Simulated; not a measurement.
Run report: Ga$_{15}$FeP$_{16}$ (charge +1), geometry relaxation (part 1 of 3)

- system: Ga$_{15}$FeP$_{16}$ (defect cell, 32 atoms in the cell, total charge +1)
- method: DFT PBE, scalar-relativistic, plane waves, PAW, spin-polarised

The structure derives from a Materials Project entry. It belongs to a series of runs on one base structure; here: Fe on a Ga site (a), charge +1, atoms relaxed at the host's cell. Figures and captions count atoms from 1; the log counts them from 0 in places.

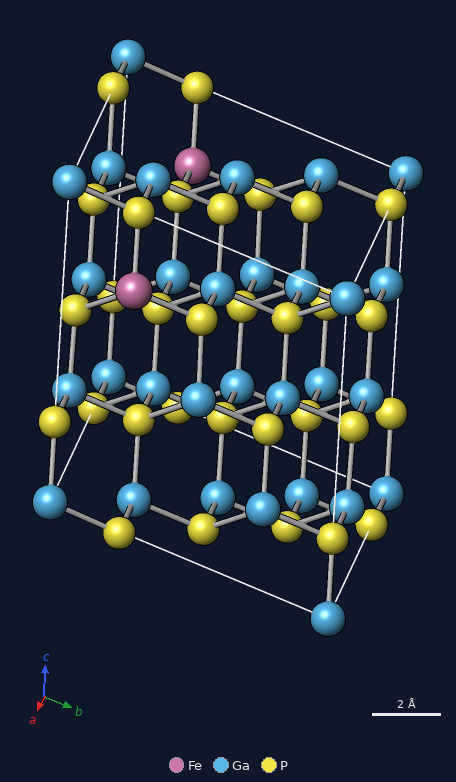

Fig. 1: The starting structure (ball-and-stick view of the cell of the calculation, seen at an oblique angle).

## The input
```yaml
crystal:
  lattice:
    - [-5.5051169764, 5.5051169764, -5.5051169764]
    - [5.5051169764, -5.5051169764, -5.5051169764]
    - [-5.5051169764, -5.5051169764, 5.5051169764]
  atoms:
    - { symbol: Fe, position: [0.0, 0.25, 0.75], spin: 4.0 }
    - { symbol: Ga, position: [0.7509952636, 0.25, 0.9998775973] }
    - { symbol: Ga, position: [0.5, 0.25, 0.25] }
    - { symbol: Ga, position: [0.2498775973, 0.0009952636, 0.75] }
    - { symbol: Ga, position: [0.2498775973, 0.25, 0.5009952636] }
    - { symbol: Ga, position: [1.0, 1.0009952636, 0.9998775973] }
    - { symbol: Ga, position: [0.7501224027, 0.0001224027, 0.2511176663] }
    - { symbol: Ga, position: [0.5, 0.75, 0.75] }
    - { symbol: Ga, position: [0.5011176663, 0.0001224027, 0.5001224027] }
    - { symbol: Ga, position: [0.2490047364, 0.7488823337, 0.9990047364] }
    - { symbol: Ga, position: [0.0, 0.75, 0.25] }
    - { symbol: Ga, position: [0.7509952636, 0.4998775973, 0.75] }
    - { symbol: Ga, position: [0.7501224027, 0.7511176663, 0.5001224027] }
    - { symbol: Ga, position: [0.4988823337, 0.4990047364, 0.9990047364] }
    - { symbol: Ga, position: [0.2490047364, 0.4990047364, 0.2488823337] }
    - { symbol: Ga, position: [0.0, 0.4998775973, 0.5009952636] }
    - { symbol: P, position: [0.0, 0.4946517747, 0.75] }
    - { symbol: P, position: [0.7499887901, 0.499828237, -0.000171763] }
    - { symbol: P, position: [0.4998394469, 0.5000112099, 0.2498394469] }
    - { symbol: P, position: [0.2446517747, 0.25, 0.75] }
    - { symbol: P, position: [0.249828237, 0.499828237, 0.4999887901] }
    - { symbol: P, position: [0.0, 0.25, -0.0053482253] }
    - { symbol: P, position: [0.750171763, 0.25, 0.2501605531] }
    - { symbol: P, position: [0.5001605531, 0.000171763, 0.75] }
    - { symbol: P, position: [0.5001605531, 0.25, 0.500171763] }
    - { symbol: P, position: [0.249828237, -1.12099e-05, -0.000171763] }
    - { symbol: P, position: [0.0, 0.000171763, 0.2501605531] }
    - { symbol: P, position: [0.750171763, 0.7501605531, 0.75] }
    - { symbol: P, position: [0.7553482253, 0.0053482253, 0.5053482253] }
    - { symbol: P, position: [0.4998394469, 0.7498394469, 1.12099e-05] }
    - { symbol: P, position: [0.2500112099, 0.7498394469, 0.2498394469] }
    - { symbol: P, position: [0.0, 0.7501605531, 0.500171763] }
  host:
    lattice:
      - [0.0, 2.7525584882, 2.7525584882]
      - [2.7525584882, 0.0, 2.7525584882]
      - [2.7525584882, 2.7525584882, 0.0]
    atoms:
      - { symbol: Ga, position: [0.0, 0.0, 0.0] }
      - { symbol: P, position: [0.25, 0.25, 0.25] }
total_charge: 1
basis:
  ecutwfc: 420
  xc_grid: 2
kpoints:
  mp_grid: { grid: [2, 2, 2], shift: [0.5, 0.5, 0.5] }
hamiltonian:
  xc: pbe
scf:
  occupations: { method: gaussian, width: 0.01 }
output:
  forces: true
  stress: false
  eigenvalues: true
  populations: true
  charged_corrections:
    defect_position: [0.0, 0.25, 0.75]
    epsilon: [[12.8535, 0.0, 0.0], [0.0, 12.8535, 0.0], [0.0, 0.0, 12.8535]]
  write_density: true
  write_potential: true
  elf: true
  volumetric_format: npy
magnetization:
  spin_polarized: true
relax:
  adjacent_minimum: "off"
  f_tol: 0.025
  max_steps: 45
```

Hardware: 4 threads of Intel Xeon @ 2.50GHz (Skylake/Cascade Lake), 192 GiB of memory available, shared host.

Command:
```bash
dft run input.yaml --threads 4 --pin off --max-ram 10240MiB --backend cpu --events-out ev --progress --plain --runs-dir out
```

## The program's output
```
Engine: dft, x86_64-unknown-linux-gnu
Pseudopotentials: kind: paw
Pseudopotential: Fe, paw, valence charge 16, recommended cutoff 420 eV (normal), Fe.paw
Pseudopotential: Ga, paw, valence charge 13, recommended cutoff 420 eV (normal), Ga.paw
Pseudopotential: P, paw, valence charge 5, recommended cutoff 420 eV (normal), P.paw
Functional definition: PBE
  parameter kappa = 0.804
  parameter beta = 0.06672455060314922
  exchange = pbe_x(kappa = kappa, mu = beta*pi^2/3)
  correlation = pbe_c(beta = beta)
Crystal: 32 atoms, lattice volume = 667.359 Å³
Basis set: ecut = 420 eV, 13067 PW (Γ), exchange–correlation on 128×128×128 points (8 copies of the dense FFT grid, shifted against one another)
Bands: 179, of which v1, the nominal top of the filled ones, is band 145 counted from 1 (144 counted from 0)
Symmetry: 24 space group operations
Space group: I-43m (ITA 217), of the structure as read, at distance tolerance 8.7e-5 Å
Magnetic group: BNS 217.78 (UNI 1580), of the structure as read, at distance tolerance 8.7e-5 Å
k-points: 2 of 8 (time reversal used)
Non-local potential: Fe, projectors of the file, l = 0: 3, l = 1: 2, l = 2: 3, l = 3: 1
Non-local potential: Ga, projectors of the file, l = 0: 2, l = 1: 2, l = 2: 3, l = 3: 1
Non-local potential: P, projectors of the file, l = 0: 2, l = 1: 2, l = 2: 2
PAW form: soft (Blöchl's): semilocal exchange-correlation on the pseudo side does not see the compensation charge
PAW one-centre angular grid: Fe, 590 points (default); XC on 64 Gauss nodes
PAW one-centre angular grid: Ga, 590 points (default); XC on 64 Gauss nodes
PAW one-centre angular grid: P, 110 points (default); XC on 64 Gauss nodes
Initial density: superposition of atomic densities (chi_scale 0.1, normalization cell)
Starting moments: Σ|m| = 4 μB on 1 of 32 sites
Initial wavefunctions: pseudopotential atomic-orbital guess
Functional: x = pbe(κ = 0.804, μ = 0.2195149727645171), c = pbe(β = 0.06672455060314922)
SCF iter   1: F=—  HF=-73338.065583 eV  |F-HF|=—  |Δ(HF+E_count)|=         —  Δρ=2.31e-2 (↑2.26e-2 ↓2.31e-2)  dr2=1.33e1  dr2_m=5.51e-2  M=4.000 μB ∫|m|=4.183 μB  β_m=0.30  ethr=3.10e-3  ⟨swp⟩=7.5  Hψ=2787  notcnv=0  defer=15
Mixer restart at iter 1: flushing history
preconditioner: auto → Resta (q_TF=auto, 2.374 Å⁻¹)  ε∞=4.3  [insulator: Δε(μ)=0.113 eV  Ē_g=13.226 eV  σ=0.010 eV  W_gap=0.83  n_scr=140 (ndim 8)  ℏωp=24.1 eV  f_vac=0.000  D(μ)=53.00/eV (n_scr^D=626)  ε∞_Penn≈4.3]
spin=Collinear: Resta preconditioning applied to the charge; magnetization (m = ρ↑ − ρ↓) channel mixes plain (no charge-response kernel on spin).
SCF iter   2: F=—  HF=-73336.060187 eV  |F-HF|=—  |Δ(HF+E_count)|=    2.01e0  Δρ=1.69e-2 (↑1.62e-2 ↓1.69e-2)  dr2=6.36e0  dr2_m=5.35e-2  M=4.000 μB ∫|m|=4.147 μB  β_m=0.61  ethr=3.10e-3  ⟨swp⟩=2.0  Hψ=840  notcnv=0  defer=105
SCF iter   3: F=—  HF=-73335.259977 eV  |F-HF|=—  |Δ(HF+E_count)|=   8.00e-1  Δρ=1.04e-2 (↑1.04e-2 ↓4.50e-3)  dr2=1.06e0  dr2_m=7.70e-2  M=4.000 μB ∫|m|=4.150 μB  β_m=0.55  ethr=2.19e-3  ⟨swp⟩=3.2  Hψ=1335  notcnv=0  defer=114
SCF iter   4: F=—  HF=-73335.060228 eV  |F-HF|=—  |Δ(HF+E_count)|=   2.00e-1  Δρ=4.97e-3 (↑1.66e-3 ↓4.97e-3)  dr2=2.98e-1  dr2_m=3.12e-2  M=4.000 μB ∫|m|=4.099 μB  β_m=0.63  ethr=3.65e-4  ⟨swp⟩=3.2  Hψ=1447  notcnv=0  defer=114
SCF iter   5: F=—  HF=-73335.129896 eV  |F-HF|=—  |Δ(HF+E_count)|=         —  Δρ=2.06e-3 (↑2.06e-3 ↓1.50e-3)  dr2=2.76e-2  dr2_m=1.39e-2  M=4.000 μB ∫|m|=4.091 μB  β_m=0.63  ethr=1.03e-4  ⟨swp⟩=3.2  Hψ=1359  notcnv=0  defer=114
Mixer restart at iter 5: flushing history
SCF iter   6: F=—  HF=-73335.124488 eV  |F-HF|=—  |Δ(HF+E_count)|=   5.41e-3  Δρ=1.22e-3 (↑6.96e-4 ↓1.22e-3)  dr2=1.33e-2  dr2_m=3.07e-3  M=4.000 μB ∫|m|=4.086 μB  β_m=0.60  ethr=9.51e-6  ⟨swp⟩=3.0  Hψ=1381  notcnv=0  defer=114
SCF iter   7: F=—  HF=-73335.122687 eV  |F-HF|=—  |Δ(HF+E_count)|=   1.80e-3  Δρ=8.18e-4 (↑8.18e-4 ↓2.59e-4)  dr2=5.73e-3  dr2_m=7.88e-4  M=4.000 μB ∫|m|=4.089 μB  β_m=0.66  ethr=4.60e-6  ⟨swp⟩=2.8  Hψ=1331  notcnv=0  defer=114
SCF iter   8: F=—  HF=-73335.125471 eV  |F-HF|=—  |Δ(HF+E_count)|=   2.78e-3  Δρ=6.64e-4 (↑3.59e-4 ↓6.64e-4)  dr2=6.99e-3  dr2_m=1.98e-4  M=4.000 μB ∫|m|=4.085 μB  β_m=0.50  ethr=1.98e-6  ⟨swp⟩=2.8  Hψ=1331  notcnv=0  defer=114
SCF iter   9: F=—  HF=-73335.125174 eV  |F-HF|=—  |Δ(HF+E_count)|=   2.96e-4  Δρ=1.38e-4 (↑9.65e-5 ↓1.38e-4)  dr2=4.73e-4  dr2_m=7.20e-6  M=4.000 μB ∫|m|=4.086 μB  β_m=0.75  ethr=1.98e-6  ⟨swp⟩=2.2  Hψ=1346  notcnv=0  defer=114
SCF iter  10: F=—  HF=-73335.125552 eV  |F-HF|=—  |Δ(HF+E_count)|=   3.78e-4  Δρ=6.05e-5 (↑6.05e-5 ↓3.15e-5)  dr2=4.64e-5  dr2_m=1.75e-6  M=4.000 μB ∫|m|=4.086 μB  β_m=0.74  ethr=1.63e-7  ⟨swp⟩=3.0  Hψ=1548  notcnv=0  defer=114
SCF iter  11: F=—  HF=-73335.125569 eV  |F-HF|=—  |Δ(HF+E_count)|=   1.61e-5  Δρ=1.33e-5 (↑1.33e-5 ↓1.23e-5)  dr2=8.83e-7  dr2_m=8.89e-7  M=4.000 μB ∫|m|=4.086 μB  β_m=0.78  ethr=1.60e-8  ⟨swp⟩=2.0  Hψ=1292  notcnv=0  defer=114
SCF iter  12: F=-73335.125569 eV  HF=-73335.125569 eV  |F-HF|=3.88e-7  |Δ(HF+E_count)|=   7.17e-7  Δρ=4.79e-6 (↑2.29e-6 ↓4.79e-6)  dr2=4.44e-7  dr2_m=1.12e-8  M=4.000 μB ∫|m|=4.086 μB  ethr=3.04e-10  ⟨swp⟩=17.5  Hψ=6400  notcnv=0
SCF 1 converged in 12 iterations: F = -73335.125569 eV  dr2 = 4.44e-7
  greatest PAW one-centre occupation: 1.002 electrons in one spin orbital (limit 2), on the Fe atom at site 0 (counted from 0), in its partial waves of l = 1
relax step   1: F+E_penalty+E_count = -73335.12556892 eV  Δ(F+E_penalty+E_count) = +0.000e0 eV  max|allowed force component| = 1.628e-1 eV/Å  Δτ_max = 0.0000 Å  (12 SCF iters, dr2 threshold 1.56e-5 eV, accepted)
Initial density: handed on by an earlier stage of this run
Starting moments: Σ|m| = 4 μB on 1 of 32 sites; this step starts from the density that it was given
Initial wavefunctions: those handed on with the density
iter 1 solved again at ethr=1.70e-6 eV; its pass at ethr=3.10e-3 eV (dr2=4.92e-3 eV) is discarded
SCF iter   1: F=—  HF=-73335.152588 eV  |F-HF|=—  |Δ(HF+E_count)|=         —  Δρ=7.38e-4 (↑7.38e-4 ↓6.38e-4)  dr2=5.20e-3  dr2_m=6.46e-4  M=4.000 μB ∫|m|=4.084 μB  β_m=0.65  ethr=1.70e-6  ⟨swp⟩=2.8  Hψ=1951  notcnv=0  defer=114
preconditioner: auto → Resta (q_TF=auto, 2.374 Å⁻¹)  ε∞=4.3  [insulator: Δε(μ)=0.138 eV  Ē_g=13.358 eV  σ=0.010 eV  W_gap=0.83  n_scr=140 (ndim 8)  ℏωp=24.1 eV  f_vac=0.011  D(μ)=53.00/eV (n_scr^D=626)  ε∞_Penn≈4.3]
spin=Collinear: Resta preconditioning applied to the charge; magnetization (m = ρ↑ − ρ↓) channel mixes plain (no charge-response kernel on spin).
SCF iter   2: F=—  HF=-73335.151917 eV  |F-HF|=—  |Δ(HF+E_count)|=   6.71e-4  Δρ=3.03e-4 (↑2.10e-4 ↓3.03e-4)  dr2=8.89e-4  dr2_m=1.04e-4  M=4.000 μB ∫|m|=4.083 μB  β_m=0.60  ethr=1.70e-6  ⟨swp⟩=2.2  Hψ=1317  notcnv=0  defer=114
SCF iter   3: F=—  HF=-73335.152326 eV  |F-HF|=—  |Δ(HF+E_count)|=   4.09e-4  Δρ=2.21e-4 (↑2.21e-4 ↓9.82e-5)  dr2=1.45e-4  dr2_m=1.23e-4  M=4.000 μB ∫|m|=4.083 μB  β_m=0.59  ethr=3.07e-7  ⟨swp⟩=2.2  Hψ=1317  notcnv=0  defer=114
SCF iter   4: F=—  HF=-73335.152280 eV  |F-HF|=—  |Δ(HF+E_count)|=   4.56e-5  Δρ=7.61e-5 (↑3.92e-5 ↓7.61e-5)  dr2=4.36e-5  dr2_m=1.43e-5  M=4.000 μB ∫|m|=4.083 μB  β_m=0.79  ethr=5.01e-8  ⟨swp⟩=2.5  Hψ=1376  notcnv=0  defer=114
SCF iter   5: F=—  HF=-73335.152298 eV  |F-HF|=—  |Δ(HF+E_count)|=   1.81e-5  Δρ=2.63e-5 (↑2.63e-5 ↓1.02e-5)  dr2=2.62e-6  dr2_m=1.44e-6  M=4.000 μB ∫|m|=4.082 μB  β_m=0.88  ethr=1.50e-8  ⟨swp⟩=2.8  Hψ=1365  notcnv=0  defer=114
SCF iter   6: F=—  HF=-73335.152298 eV  |F-HF|=—  |Δ(HF+E_count)|=   8.24e-8  Δρ=8.36e-6 (↑8.36e-6 ↓3.84e-6)  dr2=6.14e-7  dr2_m=7.03e-8  M=4.000 μB ∫|m|=4.082 μB  β_m=0.88  ethr=9.05e-10  ⟨swp⟩=2.5  Hψ=1315  notcnv=0  defer=114
SCF iter   7: F=-73335.152297 eV  HF=-73335.152298 eV  |F-HF|=1.64e-6  |Δ(HF+E_count)|=   2.46e-8  Δρ=9.71e-6 (↑3.98e-6 ↓9.71e-6)  dr2=1.50e-6  dr2_m=5.86e-8  M=4.000 μB ∫|m|=4.082 μB  ethr=2.12e-10  ⟨swp⟩=15.5  Hψ=5904  notcnv=0
SCF 2 converged in 7 iterations: F = -73335.152297 eV  dr2 = 1.50e-6
relax step   2: F+E_penalty+E_count = -73335.15229675 eV  Δ(F+E_penalty+E_count) = -2.673e-2 eV  max|allowed force component| = 8.356e-2 eV/Å  Δτ_max = 0.0119 Å  (7 SCF iters, dr2 threshold 1.66e-6 eV, accepted)
SCF iter   1: F=—  HF=-73335.158935 eV  |F-HF|=—  |Δ(HF+E_count)|=         —  Δρ=6.88e-4 (↑6.88e-4 ↓4.74e-4)  dr2=4.13e-3  dr2_m=9.26e-4  M=4.000 μB ∫|m|=4.081 μB  β_m=0.65  ethr=1.23e-5  ⟨swp⟩=4.0  Hψ=1297  notcnv=0  defer=114
preconditioner: auto → Resta (q_TF=auto, 2.374 Å⁻¹)  ε∞=4.3  [insulator: Δε(μ)=0.139 eV  Ē_g=13.357 eV  σ=0.010 eV  W_gap=0.83  n_scr=140 (ndim 8)  ℏωp=24.1 eV  f_vac=0.011  D(μ)=53.00/eV (n_scr^D=626)  ε∞_Penn≈4.3]
spin=Collinear: Resta preconditioning applied to the charge; magnetization (m = ρ↑ − ρ↓) channel mixes plain (no charge-response kernel on spin).
SCF iter   2: F=—  HF=-73335.158261 eV  |F-HF|=—  |Δ(HF+E_count)|=   6.74e-4  Δρ=3.17e-4 (↑1.46e-4 ↓3.17e-4)  dr2=1.05e-3  dr2_m=1.22e-4  M=4.000 μB ∫|m|=4.080 μB  β_m=0.55  ethr=1.42e-6  ⟨swp⟩=2.5  Hψ=1426  notcnv=0  defer=114
SCF iter   3: F=—  HF=-73335.158814 eV  |F-HF|=—  |Δ(HF+E_count)|=   5.52e-4  Δρ=2.37e-4 (↑2.37e-4 ↓1.63e-4)  dr2=2.05e-4  dr2_m=2.00e-4  M=4.000 μB ∫|m|=4.080 μB  β_m=0.68  ethr=3.61e-7  ⟨swp⟩=2.2  Hψ=1315  notcnv=0  defer=114
SCF iter   4: F=—  HF=-73335.158934 eV  |F-HF|=—  |Δ(HF+E_count)|=   1.21e-4  Δρ=9.53e-5 (↑3.31e-5 ↓9.53e-5)  dr2=7.25e-5  dr2_m=1.97e-5  M=4.000 μB ∫|m|=4.080 μB  β_m=0.84  ethr=7.07e-8  ⟨swp⟩=2.5  Hψ=1338  notcnv=0  defer=114
SCF iter   5: F=—  HF=-73335.158971 eV  |F-HF|=—  |Δ(HF+E_count)|=   3.65e-5  Δρ=3.50e-5 (↑3.50e-5 ↓1.40e-5)  dr2=1.24e-5  dr2_m=1.26e-6  M=4.000 μB ∫|m|=4.079 μB  β_m=0.86  ethr=2.50e-8  ⟨swp⟩=3.0  Hψ=1396  notcnv=0  defer=114
SCF iter   6: F=—  HF=-73335.158972 eV  |F-HF|=—  |Δ(HF+E_count)|=   1.37e-6  Δρ=1.46e-5 (↑1.46e-5 ↓9.43e-6)  dr2=2.82e-6  dr2_m=5.94e-8  M=4.000 μB ∫|m|=4.079 μB  β_m=0.91  ethr=4.29e-9  ⟨swp⟩=2.0  Hψ=1291  notcnv=0  defer=114
SCF iter   7: F=—  HF=-73335.158973 eV  |F-HF|=—  |Δ(HF+E_count)|=   8.45e-7  Δρ=4.38e-6 (↑4.38e-6 ↓3.45e-6)  dr2=3.29e-7  dr2_m=3.15e-9  M=4.000 μB ∫|m|=4.079 μB  β_m=0.75  ethr=9.73e-10  ⟨swp⟩=2.5  Hψ=1328  notcnv=0  defer=114
SCF iter   8: F=—  HF=-73335.158973 eV  |F-HF|=—  |Δ(HF+E_count)|=   1.05e-7  Δρ=9.14e-7 (↑9.14e-7 ↓8.68e-7)  dr2=2.23e-8  dr2_m=3.13e-10  M=4.000 μB ∫|m|=4.079 μB  β_m=0.69  ethr=1.13e-10  ⟨swp⟩=3.0  Hψ=1363  notcnv=0  defer=114
SCF iter   9: F=-73335.158973 eV  HF=-73335.158973 eV  |F-HF|=1.82e-9  |Δ(HF+E_count)|=   1.47e-9  Δρ=5.34e-7 (↑1.86e-7 ↓5.34e-7)  dr2=3.68e-9  dr2_m=3.63e-10  M=4.000 μB ∫|m|=4.079 μB  ethr=7.69e-12  ⟨swp⟩=14.2  Hψ=5290  notcnv=0
SCF 3 converged in 9 iterations: F = -73335.158973 eV  dr2 = 3.68e-9
relax step   3: F+E_penalty+E_count = -73335.15897300 eV  Δ(F+E_penalty+E_count) = -6.676e-3 eV  max|allowed force component| = 2.198e-3 eV/Å  Δτ_max = 0.0152 Å  (9 SCF iters, accepted)
```

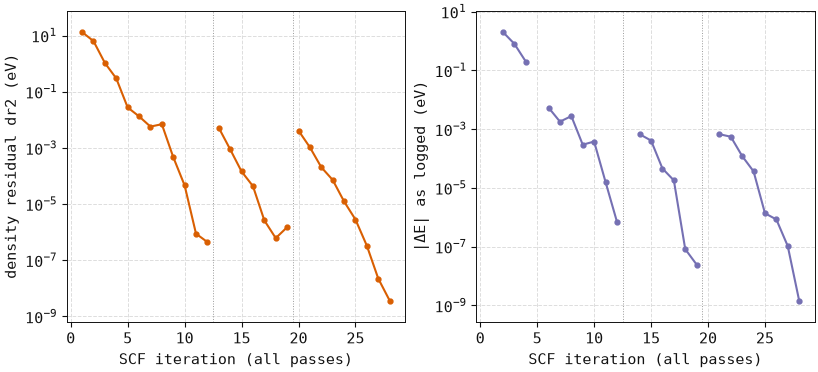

Fig. 2: Convergence of the self-consistent field: density residual dr2 and size of the energy change against the SCF iteration. The dotted lines part the SCF passes of the relaxation: geometry steps, rejected trials and re-solves on a re-selected basis. The passes take 12, 7 and 9 iterations.

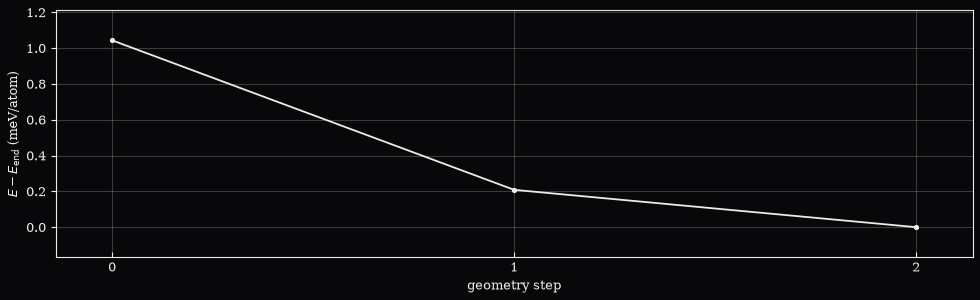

Fig. 3: Progress of the relaxation, step by step (the first geometry is step 0 here and step 1 in the log).

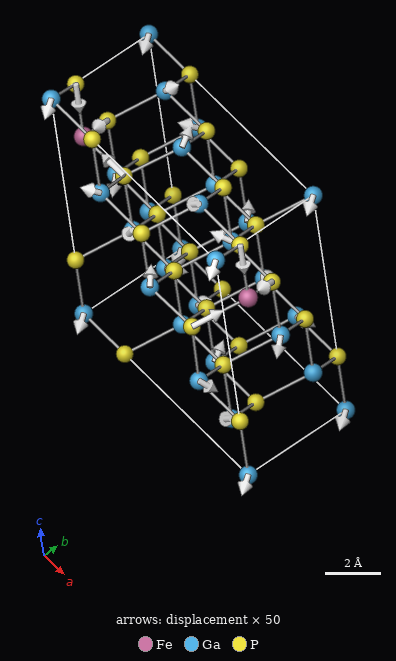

Fig. 4: The starting structure with the displacements as white arrows, magnified 50 times (ball-and-stick view of the cell of the calculation, seen slightly off an axis). Over 2 geometry steps the energy falls by 1.0 meV per atom. The largest force component goes from 0.16 to 0.0022 eV/Å. The largest moves, 0.027 Å, are those of P17, P20, P22 and P29. By element the largest moves are P 0.027 Å, Ga 0.019 Å. Fe stays in place. The cell doesn't change. Among the contacts that change: Fe1–P17 2.333 → 2.306 Å, Ga10–P17 2.391 → 2.414 Å, Ga10–P30 2.386 → 2.376 Å. (Atoms are counted from 1 in the order of the input.)

Timing: the PBE relaxation behind this (32 atoms in its input) took 2.4 min (wall time) on 4 threads of Intel Xeon Platinum 8259CL (Skylake/Cascade Lake). The machine was shared, so the time is rough. The program was a development build.
